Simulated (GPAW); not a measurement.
# Quasiparticle gap of SnBr2 (P-3m1) in GPAW

Wanted: ground state, empty states, screening and self-energy for SnBr2 (P-3m1).

Program: GPAW 26.7.0. Level of theory: LDA and many-body steps on it, plane waves. Results are calculated unless marked as measured.

## 1. The starting structure

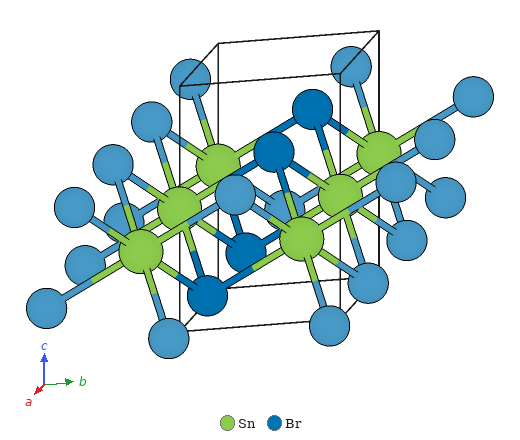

Start, viewed slightly off an axis; tin green, bromine blue. 2×1×1 cells are drawn. Some periodic images of atoms are drawn too.

The cell and positions are those that the Materials Project relaxed with its own functionals (PBE, PBE+U or r2SCAN), kept fixed.

## 2. Ground state

This step: GPAW 26.7.0; DFT, LDA, plane waves, PAW.

The ground-state density comes first.

run.py

```python
import json
import numpy as np
from gpaw.mpi import world
from ase import Atoms
from gpaw import GPAW, PW, FermiDirac

atoms = Atoms(['Sn', 'Br', 'Br'],
    cell=[[4.3298098377, 0.0000000000, 0.0000000000],
      [-2.1649049189, 3.7497253130, 0.0000000000],
      [0.0000000000, 0.0000000000, 6.5599054600]],
    scaled_positions=[[0.0000000000, 0.0000000000, 0.5000000000],
      [0.6666666667, 0.3333333333, 0.2449961700],
      [0.3333333333, 0.6666666667, 0.7550038300]],
    pbc=(True, True, True))
calc = GPAW(mode=PW(450),
    xc='LDA',
    kpts={'size': (6, 6, 4), 'gamma': True},
    occupations=FermiDirac(0.001),
    nbands=-7,
    convergence={'density': 1e-6, 'bands': -3},
    maxiter=100,
    txt='gs.txt')
atoms.calc = calc
res = {'energy': atoms.get_potential_energy()}
kpts = calc.get_ibz_k_points()
res['kpts'] = kpts
res['eigenvalues'] = [calc.get_eigenvalues(kpt=k) for k in range(len(kpts))]
res['n_electrons'] = calc.get_number_of_electrons()
calc.write('gs.gpw')

if world.rank == 0:
    with open('result.json', 'w') as f:
        json.dump(res, f, default=lambda x: x.tolist())
```

Launch:

```sh
> mpirun -n 4 gpaw python run.py
```

Numbers of over 12 decimals in the logs are rounded to 6 here.

The program printed:

```text
__  _  _
 | _ |_)|_||  |
 |__||  | ||/\| - 26.7.0

Input parameters:
  mode=PW(ecut=450.000000),
  convergence={'density': 1e-06, 'bands': -3},
  kpts=MonkhorstPack(size=(6, 6, 4), gamma=True),
  maxiter=100,
  nbands=-7,
  occupations=Occupations(name='fermi-dirac', width=0.001, fixmagmom=False),
  xc=XC(name='LDA')
  [... matrices ...]
Diagonalizing LCAO Hamiltonian
Converting LCAO to pw mode

         Br

       Sn

             Br

Atoms  # Å, Bohr magnetons
|   | symbol |         x |        y |        z |    initial magnetic moments |
| 0 |     Sn |  0.000000 | 0.000000 | 3.279953 | ( 0.0000,  0.0000,  0.0000) |
| 1 |     Br |  2.164905 | 1.249908 | 1.607152 | ( 0.0000,  0.0000,  0.0000) |
| 2 |     Br | -0.000000 | 2.499817 | 4.952754 | ( 0.0000,  0.0000,  0.0000) |

Unit cell  # Å
| periodic |         x |        y |        z |  lengths |     angles |
|      yes |  4.329810 | 0.000000 | 0.000000 | 4.329810 |  90.000000 |
|      yes | -2.164905 | 3.749725 | 0.000000 | 4.329810 |  90.000000 |
|      yes |  0.000000 | 0.000000 | 6.559905 | 6.559905 | 120.000000 |

Number of symmetries: 12
Symmetry operations  # r_c * U_cc + t_c -> r_c
|    | kind |            matrix            |
|  0 |  σ   |  1, 1, 0,  0,-1, 0,  0, 0, 1 |
|  1 |  S6  |  1, 1, 0, -1, 0, 0,  0, 0,-1 |
|  2 |  E   |  1, 0, 0,  0, 1, 0,  0, 0, 1 |
|  3 |  C2  |  1, 0, 0, -1,-1, 0,  0, 0,-1 |
|  4 |  C2  |  0, 1, 0,  1, 0, 0,  0, 0,-1 |
|  5 |  C3  |  0, 1, 0, -1,-1, 0,  0, 0, 1 |
|  6 |  S6  |  0,-1, 0,  1, 1, 0,  0, 0,-1 |
|  7 |  σ   |  0,-1, 0, -1, 0, 0,  0, 0, 1 |
|  8 |  σ   | -1, 0, 0,  1, 1, 0,  0, 0, 1 |
|  9 |  i   | -1, 0, 0,  0,-1, 0,  0, 0,-1 |
| 10 |  C3  | -1,-1, 0,  1, 0, 0,  0, 0, 1 |
| 11 |  C2  | -1,-1, 0,  0, 1, 0,  0, 0,-1 |

BZ-sampling:
  Number of BZ points: 144
  Number of IBZ points: 24

  Monkhorst-Pack size: [6, 6, 4]
  Monkhorst-Pack shift: [0.083333, 0.083333, 0.125]

K-points  # in reciprocal-cell coordinates
|     |                                coordinates |     weight |
|   0 | (  0.00000000,   0.00000000,   0.00000000) | 0.00694444 |
|   1 | (  0.00000000,   0.00000000,   0.25000000) | 0.01388889 |
|   2 | (  0.00000000,   0.00000000,   0.50000000) | 0.00694444 |
|   3 | (  0.16666667,   0.00000000,  -0.25000000) | 0.04166667 |
|   4 | (  0.16666667,   0.00000000,   0.00000000) | 0.04166667 |
|   5 | (  0.16666667,   0.00000000,   0.25000000) | 0.04166667 |
|   6 | (  0.16666667,   0.00000000,   0.50000000) | 0.04166667 |
|   7 | (  0.33333333,  -0.16666667,   0.00000000) | 0.04166667 |
|   8 | (  0.33333333,  -0.16666667,   0.25000000) | 0.08333333 |
|   9 | (  0.33333333,  -0.16666667,   0.50000000) | 0.04166667 |
| ... |                                            |            |
|  23 | (  0.50000000,   0.50000000,   0.50000000) | 0.02083333 |

Plane wave coefficients: 2327
Cutoff: 450.000000 eV

Spin-components: 1 (collinear spins)
Bands:           21
Projectors:      16
Spin-degeneracy: 2
Datatype:        complex128

  Storage: CPU
  Wave functions: 18_716_544 bytes (4_679_136 per core)
  Projectors: 20_499_072 bytes (5_124_768 per core)
  [... matrices ...]
Parallelization:
  kpt:    4
  domain: 1
  band:   1

Density:
  Valence electrons: 28.0
  Components: 1
  Grid points: [24 24 35]
  Charge: 0.0  # |e|

Potential:
  Grid points: [24 24 35]

species:
  Sn:
    name:    Tin
    Z:       50.0
    valence: 14
    core:    36
    charge:  0.0  # [|e|]
    compensation charges:
      type: gauss
      rc: 0.38  # [Å]
      lmax: 2
    cutoffs:
      filter: 2.23  # [Å]
      core: 2.35  # [Å]
    projectors
    | kind |    occ | energy [eV] | rcut [Å] |
    |   5s |  2.000 |     -10.799 |    1.201 |
    |   5p |  2.000 |      -3.869 |    1.270 |
    |   4d | 10.000 |     -25.910 |    1.185 |
    |    s |        |      16.413 |    1.201 |
    |    p |        |      23.342 |    1.270 |
    |    d |        |       1.302 |    1.185 |

    Using partial waves for Sn as LCAO basis

  Br:
    name:    Bromine
    Z:       35.0
    valence: 7
    core:    28
    charge:  0.0  # [|e|]
    compensation charges:
      type: gauss
      rc: 0.35  # [Å]
      lmax: 2
    cutoffs:
      filter: 1.98  # [Å]
      core: 2.38  # [Å]
    projectors
    | kind |    occ | energy [eV] | rcut [Å] |
    |   4s |  2.000 |     -20.306 |    1.111 |
    |   4p |  5.000 |      -8.003 |    1.111 |
    |    s |        |       6.906 |    1.111 |
    |    p |        |      19.208 |    1.111 |
    |    d |        |       0.000 |    1.111 |

    Using partial waves for Br as LCAO basis

Reference energy: -309490.675588  # eV

eigensolver:
  PPCG
  Converge bands: -3
  niter=2

density mixing:
  MSR1-Mixer
  Pratt-step length: 0.05
  Maximum mixing coefficient: 0.75
  Old densities: 10
  SVD Regularization: 0.005
  Good broyden scale: 1.0
  Trust region scale: 1.0
  Backstep threshold: 4.0
  History deletion threshold: 6.0
  Fourier metric: weight=20.0, sigma=0.015

occupation numbers:
  Fermi-Dirac:
    width: 0.0010  # eV

poisson solver:
  ecut: 3600.000000  # eV

xc functional:
  name: None

Initialization done in: 1.158 s

convergence criteria:
- Maximum integral of absolute [dens]ity change: 1e-06 electrons / valence electron
- Maximum [total energy] change in last 3 cyles: 0.0005 eV / valence electron
- Maximum integral of absolute [eigenst]ate change: 4e-08 eV^2 / valence electron
maximum number of iterations: 100

SCF iterations
|iter     |     time |      energy | eigst |  dens |
|iter:   1|  |  -11.258236 | +1.14 |       |
|iter:   2|  |  -11.187195 | -0.18 | -1.32 |
|iter:   3|  |  -10.964344 | -1.51 | -1.38 |
|iter:   4|  |  -10.960215 | -3.41 | -1.91 |
|iter:   5|  |  -10.960056c| -4.56 | -2.33 |
|iter:   6|  |  -10.960053c| -5.92 | -3.29 |
|iter:   7|  |  -10.960053c| -7.04 | -3.82 |
|iter:   8|  |  -10.960053c| -7.59c| -4.32 |
|iter:   9|  |  -10.960053c| -8.10c| -4.85 |
|iter:  10|  |  -10.960053c| -9.05c| -5.78 |
|iter:  11|  |  -10.960053c| -9.59c| -6.42c|

Converged in 11 steps
SCF loop duration: 6.365 s (0.579 s/step)
Energy contributions relative to reference atoms: (reference = -309490.675588)
  [... matrices ...]
Energy contributions:
  Kinetic:          10.776444
  Coulomb:         -12.479739
  Zero:             -0.035022
  External:          0.000000
  Xc:               -9.221736
  Entropy:          -0.000000
  Spinorbit:         0.000000
  ----------------------------
  Free energy:     -10.960053
  Extrapolated:    -10.960053

dipole moment: (-7.410173, -12.834796, -0.000006)  # |e|*Ang

Fermi level: 2.382
Eigenvalues  # (at kpt = [0.000, 0.000, 0.000])
| band index |      eig [eV] | occ [0-2] |
|          0 |       -19.363 |     2.000 |
|        ... |               |           |
|          6 |       -12.636 |     2.000 |
|          7 |        -4.863 |     2.000 |
|          8 |        -0.421 |     2.000 |
|          9 |        -0.421 |     2.000 |
|         10 |        -0.379 |     2.000 |
|         11 |        -0.379 |     2.000 |
|         12 |        -0.017 |     2.000 |
|         13 |         0.110 |     2.000 |
|         14 |         3.317 |     0.000 |
|         15 |         4.772 |     0.000 |
|         16 |         4.772 |     0.000 |
|         17 |         7.847 |     0.000 |
|         18 |         9.433 |     0.000 |
|         19 |         9.778 |     0.000 |
|         20 |         9.778 |     0.000 |

Gap: 1.749 eV
Transition (v -> c):
  (s=0, k=16, n=13, [0.33, 0.33, 0.50]) -> (s=0, k=2, n=14, [0.00, 0.00, 0.50])
Direct/indirect transitions are different
Direct gap: 1.950 eV
Transition at: (s=0, k=2, n=13, [0.00, 0.00, 0.50])
# Writing to gs.gpw (mode='')
  [... matrices ...]
```

Run time: 9.7 s. Hardware: 4 MPI ranks of Arm Neoverse V1, shared host; peak memory 0.68 GiB; 38 s of CPU time.

Numbers from this step:

```yaml
total_energy: -10.96 eV
gap: 1.749 eV
k_of_the_valence_top: 0.3333, 0.3333, 0.5
k_of_the_conduction_bottom: 0, 0, 0.5
least_direct_gap: 1.950 eV
```

The gap is indirect, with the least direct gap 0.20 eV higher.

## 3. Empty states on the mesh, 3×3×2 mesh, 368 bands

The sums over transitions need many empty states on a uniform mesh; this step solves for them.

run.py

```python
import json
import numpy as np
from gpaw.mpi import world
from gpaw import GPAW

calc = GPAW('gs.gpw').fixed_density(kpts={'size': (3, 3, 2), 'gamma': True},
    parallel={'domain': 1, 'band': 1},
    txt='nscf.txt')
calc.diagonalize_full_hamiltonian(nbands=368)
calc.write('full.gpw', mode='all')
res = {}
kpts = calc.get_ibz_k_points()
res['kpts'] = kpts
res['eigenvalues'] = [calc.get_eigenvalues(kpt=k) for k in range(len(kpts))]
res['n_electrons'] = calc.get_number_of_electrons()

if world.rank == 0:
    with open('result.json', 'w') as f:
        json.dump(res, f, default=lambda x: x.tolist())
```

Launch:

```sh
> mpirun -n 4 gpaw python run.py
```

The program printed:

```text
Diagonalizing LCAO Hamiltonian
Converting LCAO to pw mode
convergence criteria:
- Maximum integral of absolute [eigenst]ate change: 4e-08 eV^2 / valence electron
maximum number of iterations: 100

SCF iterations
|iter     |     time |      energy | eigst |  dens |
|iter:   1|  |             | +1.05 |       |
|iter:   2|  |             | -0.38 |       |
|iter:   3|  |             | -1.90 |       |
[...]
|iter:   7|  |             | -6.17 |       |
|iter:   8|  |             | -7.06 |       |
|iter:   9|  |             | -7.77c|       |
SCF steps: 9
  __  _  _
 | _ |_)|_||  |
 |__||  | ||/\| - 26.7.0

Input parameters:
  mode=PW(ecut=450.000000),
  convergence={'density': 1e-06, 'bands': -3},
  gpts=array([24, 24, 35]),
  kpts=MonkhorstPack(size=(3, 3, 2), gamma=True),
  maxiter=100,
  nbands=21,
  occupations=Occupations(name='fermi-dirac', width=0.001, fixmagmom=False),
  parallel={'domain': 1, 'band': 1},
  xc=XC(name='LDA')
Matrix size: 2321x2321
# Writing to full.gpw (mode='all')
  [... matrices ...]

timing:  # [seconds]
  Total: 35.457  # ━━━━━━━━━━━━━━━━━━━━━━━━━━━━━━━━━━━━━━━━━━━━━━━━━━━━━━━━━━
```

Elapsed: 40 s, on 4 MPI ranks; peak memory 2 GiB; 2.7 min of CPU time.

This step gave:

```yaml
gap: 1.749 eV
k_of_the_valence_top: 0.3333, 0.3333, 0.5
k_of_the_conduction_bottom: 0, 0, 0.5
least_direct_gap: 1.950 eV
k_points_computed: 6
lowest_point_of_the_top_converged_band_above_the_valence_top: 123.4684 eV
```

On this mesh the gap is 1.749 eV.

## 4. Screening and self-energy, 3×3×2 mesh, 166 bands, screening to 78 eV

Now the one-shot GW correction: screening in the RPA, then the self-energy of the levels asked for.

This step: G0W0 on LDA, plane waves, PAW.

run.py

```python
import json
import numpy as np
from gpaw.mpi import world
from gpaw.response.g0w0 import G0W0

gw = G0W0('full.gpw',
    filename='gw',
    kpts=[0, 1, 5],
    bands=(12, 16),
    ecut=78,
    nbands=166,
    integrate_gamma='WS',
    ppa=True)
gw.calculate()
res = {mode: {k: v for k, v in r.items() if k != 'sigma_eskwn'}
       for mode, r in gw.all_results.items()}

if world.rank == 0:
    with open('result.json', 'w') as f:
        json.dump(res, f, default=lambda x: x.tolist())
```

Launch:

```sh
> mpirun -n 4 gpaw python run.py
```

The program printed:

```text
Using integrator: PointIntegrator
FrequencyGridDescriptor(from 0.000+0.000j to 0.000+27.211j eV, 2 points)
Nonperiodic BCs:  [False False False]
Using integrator: PointIntegrator
FrequencyGridDescriptor(from 0.000+0.000j to 0.000+27.211j eV, 2 points)
Nonperiodic BCs:  [False False False]
  ___  _ _ _
 |   || | | |
 | | || | | |
 |__ ||_____|
 |___|

BZ k-points: Symmetries present (total): 12

  [... matrices ...]
18 k-points: 3 x 3 x 2 Monkhorst-Pack grid + [0.000000,0.000000,1/4]
6 k-points in the irreducible part of the Brillouin zone
       k-points in crystal coordinates                weights
   0:     0.00000000    0.00000000    0.00000000          1/18
   1:     0.00000000    0.00000000    0.50000000          1/18
   2:     0.33333333    0.00000000    0.00000000          6/18
   3:     0.33333333    0.00000000    0.50000000          6/18
   4:     0.33333333    0.33333333    0.00000000          2/18
   5:     0.33333333    0.33333333    0.50000000          2/18

Distributing spins, k-points and bands (1 x 3 x 4) over 4 processes
Number of blocks: 1

Quasi particle states:
k-points (IBZ indices): [0, 1, 5]
Band range: (12, 16)
  [... matrices ...]
Computational parameters:
Plane wave cut-off: 78 eV
Number of bands: 166
Coulomb cutoff: None
Broadening: 0.1 eV

fxc modes: GW
Kernel: RPA
Using Godby-Needs plasmon-pole approximation:
  Fitting energy: i*E0, E0 = 1.000 Hartree
Summing all q:

Calculating screened Coulomb potential
No Coulomb truncation
FrequencyGridDescriptor(from 0.000+0.000j to 0.000+27.211j eV, 2 points)
Removing empty qpoint cache files...

Calculating chi0 body with:
    Ground state adapter containing:
    Number of spins: 1
    Number of kpoints: 18
    Number of irreducible kpoints: 6
    Number of completely occupied states: 14
    Number of partially occupied states: 14
    Occupied states memory: 4.306640625 M / cpu

    Linear response parametrization:
    q_c: [0.0, 0.0, 0.0]
    Number of frequency points: 2
    Planewave cutoff: 78.0
    Number of bands: 166
    Number of planewaves: 159
    Broadening (eta): 1e-06
    comm.size: 4
    kncomm.size: 4
    blockcomm.size: 1

    Memory estimate of potentially large arrays:
        chi0_wGG: 0.771515 M / cpu
Integrating chi0 body.

Symmetries of q_c:
    Direct symmetries (Uq -> q): 12
    Indirect symmetries (TUq -> q): 0
In total 12 allowed symmetries.

  [... matrices ...]
6 groups of equivalent kpoints. 66.666667% reduction.

Integral kind: response function
Integrating chi0 head and wings.

Symmetries of q_c:
    Direct symmetries (Uq -> q): 12
    Indirect symmetries (TUq -> q): 0
In total 12 allowed symmetries.

  [... matrices ...]
6 groups of equivalent kpoints. 66.666667% reduction.

Integral kind: response function wings

Calculating chi0 body with:
    Ground state adapter containing:
    Number of spins: 1
    Number of kpoints: 18
    Number of irreducible kpoints: 6
    Number of completely occupied states: 14
    Number of partially occupied states: 14
    Occupied states memory: 4.306640625 M / cpu

[... the further q-points ...]

Results:
f:      Occupation numbers
eps:     KS-eigenvalues [eV]
vxc:     KS vxc [eV]
exx:     Exact exchange [eV]
sigma:   Self-energies [eV]
dsigma:  Self-energy derivatives
Z:       Renormalization factors
qp:      QP-energies [eV]

k-point 0 (0): (0.000, 0.000, 0.000)                GW
band       f     eps     vxc     exx   sigma  dsigma       Z      qp
                                                                   GW
  12   1.000  -0.017 -16.188 -19.391   2.535  -0.290   0.775  -0.535
  13   1.000   0.110 -14.880 -16.951   1.585  -0.266   0.790  -0.274
  14   0.000   3.317 -11.412  -7.128  -3.288  -0.232   0.811   4.124
  15   0.000   4.772 -12.944  -8.316  -3.433  -0.247   0.802   5.730

k-point 1 (1): (0.000, 0.000, 0.500)                GW
band       f     eps     vxc     exx   sigma  dsigma       Z      qp
                                                                   GW
  12   1.000  -0.270 -16.076 -19.426   2.579  -0.292   0.774  -0.866
  13   1.000   1.086 -16.608 -18.466   1.529  -0.267   0.789   0.827
  14   0.000   3.036 -11.157  -6.921  -3.274  -0.227   0.815   3.820
  15   0.000   4.646 -12.684  -8.118  -3.403  -0.243   0.805   5.582

k-point 2 (5): (0.333, 0.333, 0.500)                GW
band       f     eps     vxc     exx   sigma  dsigma       Z      qp
                                                                   GW
  12   1.000  -0.168 -16.084 -19.384   2.556  -0.289   0.776  -0.745
  13   1.000   1.287 -16.915 -18.857   1.604  -0.265   0.790   1.021
  14   0.000   4.705 -12.919  -8.486  -3.285  -0.242   0.805   5.629
  15   0.000   4.705 -12.919  -8.486  -3.285  -0.242   0.805   5.629
```

Elapsed: 36 s, on 4 MPI ranks; peak memory 1.4 GiB; 2.4 min of CPU time.

This step gave:

* G0W0 gap on the points computed: 2.799 eV
* least direct G0W0 gap on the computed points: 2.994 eV
* Z at the valence top: 0.7904
* Z at the conduction bottom: 0.8148
* starting gap on the mesh: 1.749 eV
* k of the valence top: 0.3333, 0.3333, 0.5
* k of the conduction bottom: 0, 0, 0.5

The gap on the mesh goes from 1.75 eV to 2.80 eV, a correction of +1.05 eV.

Limits: finite bands, cutoff and mesh; no spin-orbit coupling; coarse k mesh. v1 is the top filled band, c1 the lowest empty one. The levels before and after the correction (eV, zero at the valence-band top of each column):

```
           conduction bottom  valence top
Kohn-Sham               1.75         0.00
     G0W0               2.80         0.00
```

```
                             level  energy (eV)
Kohn-Sham             (0 0 0.5) v2       -1.557
Kohn-Sham             (0 0 0.5) v1       -0.202
Kohn-Sham             (0 0 0.5) c1        1.749
Kohn-Sham             (0 0 0.5) c2        3.359
Kohn-Sham     (0.333 0.333 0.5) v2       -1.455
Kohn-Sham     (0.333 0.333 0.5) v1        0.000
Kohn-Sham  (0.333 0.333 0.5) c1-c2        3.417
     G0W0             (0 0 0.5) v2       -1.887
     G0W0             (0 0 0.5) v1       -0.194
     G0W0             (0 0 0.5) c1        2.799
     G0W0             (0 0 0.5) c2        4.562
     G0W0     (0.333 0.333 0.5) v2       -1.766
     G0W0     (0.333 0.333 0.5) v1        0.000
     G0W0  (0.333 0.333 0.5) c1-c2        4.608
```

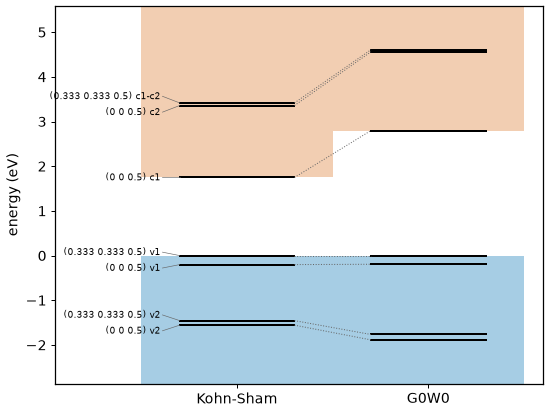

Levels before and after the correction. Shaded: valence and conduction bands.

## 5. Where the time went

Times are wall times on 4 MPI ranks of Arm Neoverse V1, shared host, good to a factor of about two.

```
                     step   time  share  memory (GiB)
             ground state  9.7 s   11 %          0.68
 empty states on the mesh   40 s   47 %           2.0
screening and self-energy   36 s   42 %           1.4
```

## 6. What came out

```yaml
lda_gap: 1.75 eV, indirect
g0w0_gap_on_the_mesh: 2.80 eV
gw_settings: 3×3×2 mesh, 166 bands, screening to 78 eV, Godby-Needs plasmon pole
known_limits: not at the basis limit; no spin-orbit coupling; coarse k mesh
```

In words: G0W0 moves the gap on the mesh from 1.75 eV to 2.80 eV (+1.05 eV), with Z of 0.79 and 0.81 at the edges. Only 3 of the mesh's irreducible points were corrected, so a valley elsewhere could overtake. Bands and cutoff are finite, so the gap is not at the basis limit. The miss can reach some tenths of an eV and take either sign; the mesh is an error of its own. These stock PAW sets were not made for GW; the filled d or f shell of Br lies in the frozen core, which bears on start and correction. In the G0W0 run levels were corrected at 3 k points alone, so a gap called «on the mesh» is the least over those, and an edge elsewhere would be missed. The 3×3×2 mesh is coarse for this cell, which bears on the long-range parts of exchange and screening. The many-body steps are scalar-relativistic: spin-orbit coupling is not in them.

[Paths, hosts, dates, memory and timing lines, banners, echoed tables and standing remarks are left out of the program output.]

[Logs are printed without paths, hosts, clocks, repeated set-up lines and the standing remarks that a program may print on its own settings, such as how far it seeks lower states.]

[Runs of the session that timed out or met a known fault of the program may be left out.]

[Hosts, paths, dates, database ids (printed as entryN), source tags and the programs' standing remarks are cut or masked in the printed files.]
